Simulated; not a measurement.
# TiPd: single points about a listed cell

A set of self-consistent runs on TiPd under random distortions, further strains and shifts, distortions that keep the symmetry, other functionals, to map its energy surface near the listed cell.

Program: an electronic-structure code. Level of theory: DFT PBEsol, scalar-relativistic, plane waves, PAW. These are calculated values, not measurements.

2 further runs of the same task are left out: 1 that didn't finish, 1 set aside as unsound or not needed.

## Step 1: The structure to begin with

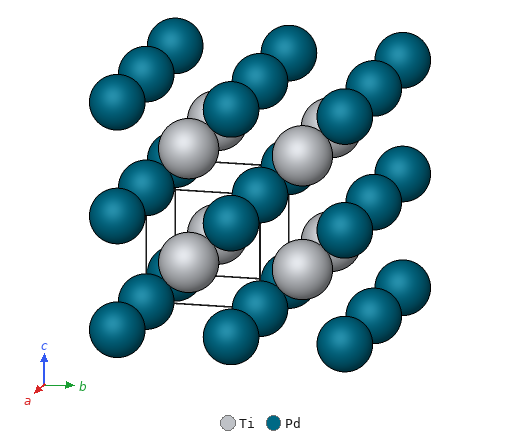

The starting structure, seen slightly off an axis (titanium light grey, palladium blue). 2×2×2 cells are drawn. Atoms on the faces are drawn again on the opposite ones.

Coordinates:

```xyz
2
Lattice="3.1800 0.0000 0.0000 0.0000 3.1800 0.0000 0.0000 0.0000 3.1800" Properties=species:S:1:pos:R:3 pbc="T T T"
Ti    1.5900    1.5900    1.5900
Pd    0.0000    0.0000    0.0000
```

The structure comes from the Crystallography Open Database.

## Step 2: A change within a subgroup

What differs from the listed cell: strain xx, yy, zz, yz, xz, xy = -3.9, -2.4, -3.9, +0.0, +0.0, +0.0 %.

Input file input.yaml:

```yaml
crystal:
  lattice:
    - [3.057411, 0.0, 0.0]
    - [0.0, 3.105111, 0.0]
    - [0.0, 0.0, 3.057411]
  atoms:
    - { symbol: Ti, position: [0.5, 0.5, 0.5] }
    - { symbol: Pd, position: [0.0, 0.0, 0.0] }
basis:
  ecutwfc: 420
kpoints:
  mp_grid: { grid: [12, 12, 12] }
hamiltonian:
  xc: pbesol
scf:
  occupations: { method: gaussian, width: 0.1 }
output:
  forces: true
  stress: true
  eigenvalues: true
```

Launch:

```console
$ dft run input.yaml --threads 1 --pin off --max-ram 1331MiB --backend cpu --events-out ev --progress --plain --runs-dir out
```

Output (excerpt; [...] marks lines left out):

```text
Warning: RAYON_NUM_THREADS=1 ignored (pool sized by the plan → 1); use --threads N
[...]
Pseudopotentials: kind: paw
Pseudopotential: Ti, paw, valence charge 12, recommended cutoff 420 eV (normal), Ti.paw
Pseudopotential: Pd, paw, valence charge 18, recommended cutoff 420 eV (normal), Pd.paw
Functional definition: PBEsol
[...]
Crystal: 2 atoms, lattice volume = 29.026 Å³
Basis set: ecut = 420 eV, 587 PW (Γ), exchange–correlation on 48×48×48 points (8 copies of the dense FFT grid, shifted against one another)
Bands: 19, of which v1, the nominal top of the filled ones, is band 15 counted from 1 (14 counted from 0)
Symmetry: 16 space group operations
Space group: P4/mmm (ITA 123), of the structure as read, at distance tolerance 3.1e-5 Å
k-points: 196 of 1728
[...]
SCF iter   1: F=—  HF=-9381.470493 eV  |F-HF|=—  |Δ(HF+E_count)|=         —  Δρ=9.86e-3  dr2=2.61e-2  ethr=1.77e-3  ⟨swp⟩=5.0  Hψ=15459  notcnv=0
[...]
SCF iter   6: F=-9381.463841 eV  HF=-9381.463841 eV  |F-HF|=1.49e-9  |Δ(HF+E_count)|=   1.26e-9  Δρ=3.13e-6  dr2=2.72e-9  ethr=1.86e-10  ⟨swp⟩=2.0  Hψ=12901  notcnv=0
[...]
SCF converged after 6 iterations
Free energy (F): -9381.463841 eV
[...]
E sigma→0 (E₀):  -9381.457384 eV
Entropy (-TS):   -0.012912 eV (-6.456 meV/atom)
Fermi energy:    19.085049 eV
[...]
--- Forces (eV/Å), atoms counted from 1 ---
  atom   1  Ti     0.00000000     0.00000000     0.00000000
  atom   2  Pd    -0.00000000     0.00000000     0.00000000
[...]
--- Stress (GPa, compression-positive) ---
       10.991149       0.000000       0.000000
        0.000000      11.034475       0.000000
        0.000000       0.000000      10.991149
  P = ⅓ Tr σ = 11.0056 GPa (110.056 kbar)
--- Band table (eV; the first three rows and the last of 196) ---
  k-point 0: bands = ["-66.3062", "-38.0454", "-32.0339", "-32.0196", "-32.0196", "-14.3154", "-14.2914", "-14.2914", "11.1977", "13.2169", "13.2356", "15.6784", "15.6784", "15.7682", "19.5175", "19.6330", "21.5202", "21.5202", "21.5228"]
[...]
```

It took 5.7 s on 1 thread of an Arm CPU, shared host; peak memory 0.37 GiB.

## Step 3: A change within the space group

The change: strain xx, yy, zz, yz, xz, xy = -1.0, -1.0, -1.0, +0.0, +0.0, +0.0 %.

Changes to input.yaml since step 2:

```diff
@@ -2,5 +2,5 @@
   lattice:
-    - [3.057411, 0.0, 0.0]
-    - [0.0, 3.105111, 0.0]
-    - [0.0, 0.0, 3.057411]
+    - [3.1480728, 0.0, 0.0]
+    - [0.0, 3.1480728, 0.0]
+    - [0.0, 0.0, 3.1480728]
   atoms:
@@ -11,3 +11,3 @@
 kpoints:
-  mp_grid: { grid: [12, 12, 12] }
+  mp_grid: { grid: [14, 14, 14] }
 hamiltonian:
```

Launch:

```console
$ dft run input.yaml --threads 1 --pin off --max-ram 1331MiB --backend cpu --events-out ev --progress --plain --runs-dir out
```

Output (excerpt; [...] marks lines left out):

```text
Warning: RAYON_NUM_THREADS=1 ignored (pool sized by the plan → 1); use --threads N
[...]
[... 4 set-up lines as earlier in the session ...]
[...]
Crystal: 2 atoms, lattice volume = 31.199 Å³
Basis set: ecut = 420 eV, 619 PW (Γ), exchange–correlation on 48×48×48 points (8 copies of the dense FFT grid, shifted against one another)
Bands: 19, of which v1, the nominal top of the filled ones, is band 15 counted from 1 (14 counted from 0)
Symmetry: 48 space group operations
Space group: Pm-3m (ITA 221), of the structure as read, at distance tolerance 3.1e-5 Å
k-points: 120 of 2744
[...]
SCF iter   1: F=—  HF=-9381.515360 eV  |F-HF|=—  |Δ(HF+E_count)|=         —  Δρ=9.66e-3  dr2=2.84e-2  ethr=1.77e-3  ⟨swp⟩=4.9  Hψ=9360  notcnv=0
[...]
SCF iter   6: F=-9381.508682 eV  HF=-9381.508682 eV  |F-HF|=1.84e-10  |Δ(HF+E_count)|=   5.38e-9  Δρ=1.01e-6  dr2=2.09e-10  ethr=1.00e-10  ⟨swp⟩=2.0  Hψ=7355  notcnv=0
[...]
SCF converged after 6 iterations
Free energy (F): -9381.508682 eV
[...]
E sigma→0 (E₀):  -9381.499088 eV
Entropy (-TS):   -0.019188 eV (-9.594 meV/atom)
Fermi energy:    17.453417 eV
[...]
--- Forces (eV/Å), atoms counted from 1 ---
  atom   1  Ti     0.00000000     0.00000000     0.00000000
  atom   2  Pd    -0.00000000     0.00000000     0.00000000
[...]
--- Stress (GPa, compression-positive) ---
       -2.523380       0.000000       0.000000
        0.000000      -2.523380       0.000000
        0.000000       0.000000      -2.523380
  P = ⅓ Tr σ = -2.5234 GPa (-25.234 kbar)
--- Band table (eV; the first three rows and the last of 120) ---
  k-point 0: bands = ["-67.6844", "-39.7871", "-33.4006", "-33.4006", "-33.4006", "-16.0448", "-16.0448", "-16.0448", "9.9542", "12.1384", "12.1384", "14.3406", "14.3406", "14.3406", "17.9132", "17.9132", "19.6651", "19.6651", "19.6651"]
[...]
```

Wall time 3.7 s (1 thread of an Arm CPU, shared host); peak memory 0.34 GiB.

## Step 4: Random moves and strain, cell strained

The change: strain xx, yy, zz, yz, xz, xy = -3.4, -0.4, -2.6, +2.0, -0.7, +0.9 %; atoms moved by 0.03 Å root mean square, at most 0.03 Å.

Input file input.yaml:

```yaml
crystal:
  lattice:
    - [3.0704808, 0.0285564, -0.0229596]
    - [0.0285564, 3.1683294, 0.0636]
    - [-0.0229596, 0.0636, 3.096684]
  atoms:
    - { symbol: Ti, position: [0.4907893082, 0.5016194969, 0.4987484277] }
    - { symbol: Pd, position: [0.0092106918, -0.0016194969, 0.0012515723] }
basis:
  ecutwfc: 420
kpoints:
  mp_grid: { grid: [12, 12, 12] }
hamiltonian:
  xc: pbesol
scf:
  occupations: { method: gaussian, width: 0.1 }
output:
  forces: true
  stress: true
  eigenvalues: true
  populations: true
```

Launch:

```console
$ dft run input.yaml --threads 1 --pin off --max-ram 1331MiB --backend cpu --events-out ev --progress --plain --runs-dir out
```

Output (excerpt; [...] marks lines left out):

```text
Warning: RAYON_NUM_THREADS=1 ignored (pool sized by the plan → 1); use --threads N
[...]
[... 4 set-up lines as earlier in the session ...]
[...]
Crystal: 2 atoms, lattice volume = 30.109 Å³
Basis set: ecut = 420 eV, 597 PW (Γ), exchange–correlation on 48×48×48 points (8 copies of the dense FFT grid, shifted against one another)
Bands: 19, of which v1, the nominal top of the filled ones, is band 15 counted from 1 (14 counted from 0)
Symmetry: 1 space group operations
Space group: P1 (ITA 1), of the structure as read, at distance tolerance 3.1e-5 Å
k-points: 868 of 1728 (time reversal used)
[...]
SCF converged after 6 iterations
Free energy (F): -9381.493856 eV
[...]
E sigma→0 (E₀):  -9381.486790 eV
Entropy (-TS):   -0.014133 eV (-7.066 meV/atom)
Fermi energy:    18.231961 eV
[...]
--- Forces (eV/Å), atoms counted from 1 ---
  atom   1  Ti     0.23942781    -0.05708966     0.04820515
  atom   2  Pd    -0.23933826     0.05691368    -0.04809540
[...]
--- Stress (GPa, compression-positive) ---
        3.668776      -1.137844       1.055455
       -1.137845       4.154698      -2.228571
        1.055455      -2.228571       3.974268
  P = ⅓ Tr σ = 3.9326 GPa (39.326 kbar)
--- Band table (eV; the first three rows and the last of 868) ---
  k-point 0: bands = ["-67.0276", "-38.9402", "-32.7911", "-32.7261", "-32.7180", "-15.2354", "-15.1847", "-15.1707", "10.5561", "12.6436", "12.6728", "14.7873", "14.9710", "15.1941", "18.6214", "18.8237", "20.4555", "20.5265", "20.7148"]
[...]
--- Löwdin populations: 2 sites ---
  site symbol       q [e]
     0     Ti     12.2304
     1     Pd     17.1900
  spilling = 0.019319 (of n_electrons = 30.000000)
```

It took 55 s on 1 thread of an Arm CPU, shared host; peak memory 0.74 GiB.

By site:

```csv
atom,Löwdin electrons
Ti1,12.23
Pd2,17.19
```

The Löwdin counts miss 0.58 of the 30 electrons, which the atomic orbitals do not span, so they are no charges.

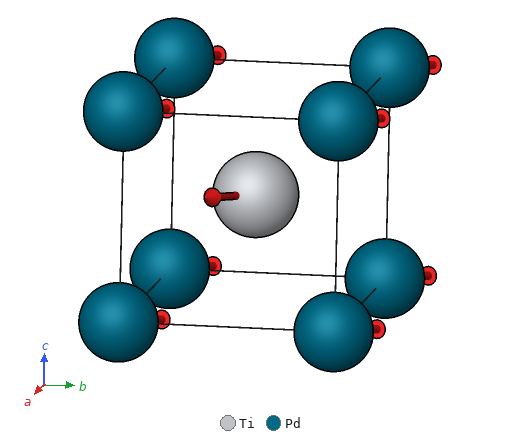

The distorted cell with the forces as red arrows; the longest stands for 0.25 eV/Å.

## Step 5: A random distortion, cell strained

The change: strain xx, yy, zz, yz, xz, xy = +0.0, -1.7, -1.1, -0.4, -2.0, -1.0 %; atoms moved by 0.06 Å root mean square, at most 0.06 Å.

Input file input.yaml:

```yaml
crystal:
  lattice:
    - [3.180318, -0.0323406, -0.0636]
    - [-0.0323406, 3.1266078, -0.011448]
    - [-0.0636, -0.011448, 3.1456878]
  atoms:
    - { symbol: Ti, position: [0.5135943396, 0.5128616352, 0.4975943396] }
    - { symbol: Pd, position: [-0.0135943396, -0.0128616352, 0.0024056604] }
basis:
  ecutwfc: 420
kpoints:
  mp_grid: { grid: [12, 12, 12] }
hamiltonian:
  xc: pbesol
scf:
  occupations: { method: gaussian, width: 0.1 }
output:
  forces: true
  stress: true
  eigenvalues: true
```

Launch:

```console
$ dft run input.yaml --threads 1 --pin off --max-ram 1331MiB --backend cpu --events-out ev --progress --plain --runs-dir out
```

Output (excerpt; [...] marks lines left out):

```text
Warning: RAYON_NUM_THREADS=1 ignored (pool sized by the plan → 1); use --threads N
[...]
[... 4 set-up lines as earlier in the session ...]
[...]
Crystal: 2 atoms, lattice volume = 31.263 Å³
Basis set: ecut = 420 eV, 617 PW (Γ), exchange–correlation on 48×48×48 points (8 copies of the dense FFT grid, shifted against one another)
Bands: 19, of which v1, the nominal top of the filled ones, is band 15 counted from 1 (14 counted from 0)
[... 1 set-up line as earlier in the session ...]
Space group: P1 (ITA 1), of the structure as read, at distance tolerance 3.2e-5 Å
k-points: 868 of 1728 (time reversal used)
[...]
SCF iter   1: F=—  HF=-9381.486237 eV  |F-HF|=—  |Δ(HF+E_count)|=         —  Δρ=9.68e-3  dr2=2.80e-2  ethr=1.77e-3  ⟨swp⟩=4.9  Hψ=67595  notcnv=0
[...]
SCF iter   6: F=-9381.479454 eV  HF=-9381.479454 eV  |F-HF|=3.18e-9  |Δ(HF+E_count)|=   2.24e-8  Δρ=5.02e-6  dr2=7.80e-9  ethr=3.33e-10  ⟨swp⟩=4.2  Hψ=53562  notcnv=0
[...]
SCF converged after 6 iterations
Free energy (F): -9381.479454 eV
[...]
E sigma→0 (E₀):  -9381.472117 eV
Entropy (-TS):   -0.014673 eV (-7.336 meV/atom)
Fermi energy:    17.408649 eV
[...]
--- Forces (eV/Å), atoms counted from 1 ---
  atom   1  Ti    -0.31273088    -0.29357913     0.01513178
  atom   2  Pd     0.31261505     0.29349503    -0.01526315
[...]
--- Stress (GPa, compression-positive) ---
       -1.945159       1.279040       1.903307
        1.279039      -2.274258       0.525363
        1.903308       0.525364      -2.046093
  P = ⅓ Tr σ = -2.0885 GPa (-20.885 kbar)
--- Band table (eV; the first three rows and the last of 868) ---
  k-point 0: bands = ["-67.7446", "-39.8239", "-33.5017", "-33.4515", "-33.4322", "-16.1093", "-16.0759", "-16.0660", "9.9282", "12.0808", "12.1010", "14.0985", "14.2662", "14.4524", "17.8135", "17.9002", "19.4936", "19.5880", "19.7507"]
[...]
```

It took 52 s on 1 thread of an Arm CPU, shared host; peak memory 0.76 GiB.

## Step 6: Another functional, on a distorted cell: LDA

Against the listed cell: strain xx, yy, zz, yz, xz, xy = +2.2, +2.2, +2.2, +0.0, +0.0, +0.0 %.

Input file input.yaml:

```yaml
crystal:
  lattice:
    - [3.2511366, 0.0, 0.0]
    - [0.0, 3.2511366, 0.0]
    - [0.0, 0.0, 3.2511366]
  atoms:
    - { symbol: Ti, position: [0.5, 0.5, 0.5] }
    - { symbol: Pd, position: [0.0, 0.0, 0.0] }
basis:
  ecutwfc: 420
kpoints:
  mp_grid: { grid: [14, 14, 14] }
hamiltonian:
  xc: lda
scf:
  occupations: { method: gaussian, width: 0.1 }
output:
  forces: true
  stress: true
  eigenvalues: true
  populations: true
```

Launch:

```console
$ dft run input.yaml --threads 1 --pin off --max-ram 1331MiB --backend cpu --events-out ev --progress --plain --runs-dir out
```

Output (excerpt; [...] marks lines left out):

```text
Warning: RAYON_NUM_THREADS=1 ignored (pool sized by the plan → 1); use --threads N
[...]
[... 3 set-up lines as earlier in the session ...]
Functional definition: SPW92
[...]
Crystal: 2 atoms, lattice volume = 34.364 Å³
Basis set: ecut = 420 eV, 691 PW (Γ)
Bands: 19, of which v1, the nominal top of the filled ones, is band 15 counted from 1 (14 counted from 0)
[... 1 set-up line as earlier in the session ...]
Space group: Pm-3m (ITA 221), of the structure as read, at distance tolerance 3.3e-5 Å
k-points: 120 of 2744
[...]
SCF iter   1: F=—  HF=-9295.581315 eV  |F-HF|=—  |Δ(HF+E_count)|=         —  Δρ=1.15e-2  dr2=5.29e-2  ethr=1.77e-3  ⟨swp⟩=4.7  Hψ=9088  notcnv=0
[...]
SCF iter   6: F=-9295.573766 eV  HF=-9295.573766 eV  |F-HF|=9.20e-10  |Δ(HF+E_count)|=   3.43e-9  Δρ=2.14e-6  dr2=9.74e-10  ethr=1.29e-10  ⟨swp⟩=2.0  Hψ=7526  notcnv=0
[...]
SCF converged after 6 iterations
Free energy (F): -9295.573766 eV
[...]
E sigma→0 (E₀):  -9295.563139 eV
Entropy (-TS):   -0.021253 eV (-10.626 meV/atom)
Fermi energy:    15.241040 eV
[...]
--- Forces (eV/Å), atoms counted from 1 ---
  atom   1  Ti     0.00000000     0.00000000     0.00000000
  atom   2  Pd     0.00000000     0.00000000     0.00000000
[...]
--- Stress (GPa, compression-positive) ---
      -18.863842      -0.000000       0.000000
        0.000000     -18.863842       0.000000
        0.000000       0.000000     -18.863842
  P = ⅓ Tr σ = -18.8638 GPa (-188.638 kbar)
--- Band table (eV; the first three rows and the last of 120) ---
  k-point 0: bands = ["-69.4755", "-41.8040", "-35.2296", "-35.2296", "-35.2296", "-18.2658", "-18.2658", "-18.2658", "8.2931", "10.5962", "10.5962", "12.4548", "12.4548", "12.4548", "15.6329", "15.6329", "17.1479", "17.1479", "17.1479"]
[...]
--- Löwdin populations: 2 sites ---
  site symbol       q [e]
     0     Ti     12.1587
     1     Pd     17.2321
  spilling = 0.020309 (of n_electrons = 30.000000)
```

Wall time 16 s (1 thread of an Arm CPU, shared host); peak memory 0.33 GiB.

By site:

```csv
atom,Löwdin electrons
Ti1,12.16
Pd2,17.23
```

The Löwdin counts miss 0.61 of the 30 electrons, which the atomic orbitals do not span, so they are no charges.

## Step 7: A change within the space group

Against the listed cell: strain xx, yy, zz, yz, xz, xy = +4.5, +4.5, +4.5, +0.0, +0.0, +0.0 %.

Changes to input.yaml since step 6:

```diff
@@ -2,5 +2,5 @@
   lattice:
-    - [3.2511366, 0.0, 0.0]
-    - [0.0, 3.2511366, 0.0]
-    - [0.0, 0.0, 3.2511366]
+    - [3.3222096, 0.0, 0.0]
+    - [0.0, 3.3222096, 0.0]
+    - [0.0, 0.0, 3.3222096]
   atoms:
@@ -13,3 +13,3 @@
 hamiltonian:
-  xc: lda
+  xc: pbesol
 scf:
```

Launch:

```console
$ dft run input.yaml --threads 1 --pin off --max-ram 1331MiB --backend cpu --events-out ev --progress --plain --runs-dir out
```

Output (excerpt; [...] marks lines left out):

```text
Warning: RAYON_NUM_THREADS=1 ignored (pool sized by the plan → 1); use --threads N
[...]
[... 4 set-up lines as earlier in the session ...]
[...]
Crystal: 2 atoms, lattice volume = 36.667 Å³
Basis set: ecut = 420 eV, 739 PW (Γ), exchange–correlation on 48×48×48 points (8 copies of the dense FFT grid, shifted against one another)
Bands: 19, of which v1, the nominal top of the filled ones, is band 15 counted from 1 (14 counted from 0)
[... 2 set-up lines as earlier in the session ...]
k-points: 120 of 2744
[...]
SCF iter   1: F=—  HF=-9381.082019 eV  |F-HF|=—  |Δ(HF+E_count)|=         —  Δρ=1.01e-2  dr2=3.93e-2  ethr=1.77e-3  ⟨swp⟩=4.5  Hψ=9069  notcnv=0
[...]
SCF converged after 6 iterations
Free energy (F): -9381.073294 eV
[...]
E sigma→0 (E₀):  -9381.062424 eV
Entropy (-TS):   -0.021740 eV (-10.870 meV/atom)
Fermi energy:    14.198276 eV
[...]
--- Forces (eV/Å), atoms counted from 1 ---
  atom   1  Ti     0.00000000     0.00000000    -0.00000000
  atom   2  Pd     0.00000000     0.00000000     0.00000000
[...]
--- Stress (GPa, compression-positive) ---
      -20.058266      -0.000000       0.000000
       -0.000000     -20.058266       0.000000
        0.000000       0.000000     -20.058266
  P = ⅓ Tr σ = -20.0583 GPa (-200.583 kbar)
--- Band table (eV; the first three rows and the last of 120) ---
  k-point 0: bands = ["-70.4203", "-43.3138", "-36.1365", "-36.1365", "-36.1365", "-19.5725", "-19.5725", "-19.5725", "7.5493", "9.9307", "9.9307", "11.6080", "11.6080", "11.6080", "14.5618", "14.5618", "15.9395", "15.9395", "15.9395"]
[...]
--- Löwdin populations: 2 sites ---
  site symbol       q [e]
     0     Ti     12.1067
     1     Pd     17.2519
  spilling = 0.021379 (of n_electrons = 30.000000)
```

Wall time 13 s (1 thread of an Arm CPU, shared host); peak memory 0.34 GiB.

Site by site:

```csv
atom,Löwdin electrons
Ti1,12.11
Pd2,17.25
```

The Löwdin counts miss 0.64 of the 30 electrons, which the atomic orbitals do not span, so they are no charges.

## Step 8: Functional and cell changed: PBE

What differs from the listed cell: strain xx, yy, zz, yz, xz, xy = +0.9, +0.9, +0.9, +0.0, +0.0, +0.0 %.

Input file input.yaml:

```yaml
crystal:
  lattice:
    - [3.2076342, 0.0, 0.0]
    - [0.0, 3.2076342, 0.0]
    - [0.0, 0.0, 3.2076342]
  atoms:
    - { symbol: Ti, position: [0.5, 0.5, 0.5] }
    - { symbol: Pd, position: [0.0, 0.0, 0.0] }
basis:
  ecutwfc: 420
kpoints:
  mp_grid: { grid: [14, 14, 14] }
hamiltonian:
  xc: pbe
scf:
  occupations: { method: gaussian, width: 0.1 }
output:
  forces: true
  stress: true
  eigenvalues: true
```

Launch:

```console
$ dft run input.yaml --threads 1 --pin off --max-ram 1331MiB --backend cpu --events-out ev --progress --plain --runs-dir out
```

Output (excerpt; [...] marks lines left out):

```text
Warning: RAYON_NUM_THREADS=1 ignored (pool sized by the plan → 1); use --threads N
[...]
[... 3 set-up lines as earlier in the session ...]
Functional definition: PBE
[...]
Crystal: 2 atoms, lattice volume = 33.003 Å³
Basis set: ecut = 420 eV, 619 PW (Γ), exchange–correlation on 48×48×48 points (8 copies of the dense FFT grid, shifted against one another)
Bands: 19, of which v1, the nominal top of the filled ones, is band 15 counted from 1 (14 counted from 0)
[... 1 set-up line as earlier in the session ...]
Space group: Pm-3m (ITA 221), of the structure as read, at distance tolerance 3.2e-5 Å
k-points: 120 of 2744
[...]
SCF iter   1: F=—  HF=-9473.440852 eV  |F-HF|=—  |Δ(HF+E_count)|=         —  Δρ=1.07e-3  dr2=1.64e-4  ethr=1.77e-3  ⟨swp⟩=4.8  Hψ=9288  notcnv=0
[...]
SCF iter   6: F=-9473.441662 eV  HF=-9473.441662 eV  |F-HF|=8.55e-11  |Δ(HF+E_count)|=   1.84e-9  Δρ=7.00e-7  dr2=1.20e-10  ethr=2.22e-11  ⟨swp⟩=2.0  Hψ=6631  notcnv=0
[...]
SCF converged after 6 iterations
Free energy (F): -9473.441662 eV
[...]
E sigma→0 (E₀):  -9473.431408 eV
Entropy (-TS):   -0.020509 eV (-10.254 meV/atom)
Fermi energy:    16.418533 eV
[...]
--- Forces (eV/Å), atoms counted from 1 ---
  atom   1  Ti     0.00000000     0.00000000     0.00000000
  atom   2  Pd    -0.00000000     0.00000000    -0.00000000
[...]
--- Stress (GPa, compression-positive) ---
       -4.244403       0.000000       0.000000
        0.000000      -4.244403       0.000000
        0.000000       0.000000      -4.244403
  P = ⅓ Tr σ = -4.2444 GPa (-42.444 kbar)
--- Band table (eV; the first three rows and the last of 120) ---
  k-point 0: bands = ["-68.6094", "-41.1542", "-34.3056", "-34.3056", "-34.3056", "-17.3150", "-17.3150", "-17.3150", "9.2572", "11.4950", "11.4950", "13.4903", "13.4903", "13.4903", "16.8377", "16.8377", "18.4329", "18.4329", "18.4329"]
[...]
```

Wall time 9.5 s (1 thread of an Arm CPU, shared host); peak memory 0.34 GiB.

## Step 9: Results

| step | case | energy (meV/atom) | pressure (GPa) | largest force (eV/Å) | gap on the mesh (eV) |
| --- | --- | --- | --- | --- | --- |
| 2 | a change within a subgroup | +0.0 | 11.0 | 0.00 | 0.00 |
| 3 | a change within the space group | -20.9* | -2.5 | 0.00 | 0.00 |
| 4 | random moves and strain, cell strained | -14.7 | 3.9 | 0.25 | 0.00 |
| 5 | a random distortion, cell strained | -7.4 | -2.1 | 0.43 | 0.00 |
| 6 | another functional, on a distorted cell: LDA | n/a | -18.9 | 0.00 | 0.00 |
| 7 | a change within the space group | +197.5* | -20.1 | 0.00 | 0.00 |
| 8 | functional and cell changed: PBE | n/a | -4.2 | 0.00 | 0.00 |

Energies are counted from step 2, with the smearing taken to zero; a star marks another k mesh, which can shift energies by itself, so starred rows don't rank against the others. Other atoms or functionals have another zero of energy (n/a). A gap of 0.00 means none on the mesh at this level.

Among the distorted cells of the listed formula and level the largest force, 0.43 eV/Å, comes in step 5, shared by 2 atoms. The pressure is 11.0 GPa in the smallest cell and -20.1 GPa in the largest; between them shape and moved atoms count too. The distorted cells of the listed formula and level show no gap on the mesh.
